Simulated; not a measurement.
# Band structure of MoS₂

Two layers of MoS₂, a = 3.116 Å in the plane. The bands below were taken from a PBEsol calculation by the program (a plane-wave cutoff of 420 eV and 9 × 9 × 1 k-points). Dots are the computed points. Zero is the top of the valence band.

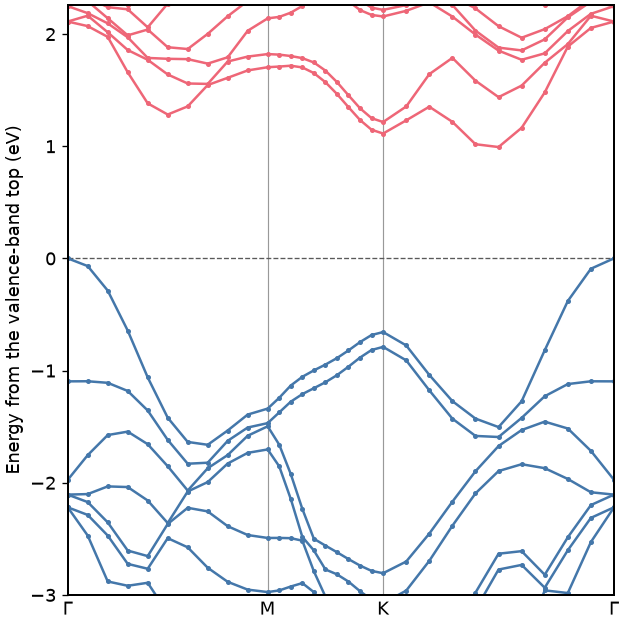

Along this path the valence-band top lies at Γ and the conduction-band bottom between K and Γ (about 50 % of the way from K). The gap between them is 0.99 eV and indirect; the smallest vertical gap is 1.77 eV, at K. PBEsol as a rule gives too small a gap, so the measured one is probably larger. The run leaves out spin–orbit coupling, which splits some of these bands by up to a few tenths of an eV.

| point | highest filled (eV) | lowest empty (eV) | difference (eV) |
| --- | --- | --- | --- |
| Γ | 0.00 | 2.11 | 2.11 |
| M | −1.34 | 1.70 | 3.04 |
| K | −0.66 | 1.11 | 1.77 |

Measured cost: 12 s on 1 × NVIDIA H100 80GB HBM3 (shared by up to 6 runs) with 3 threads of AMD EPYC 7R13 (Zen 3), shared host (SCF and bands, PBEsol, MoS2, 6 atoms, k-mesh 9×9×1, cutoff 420 eV).
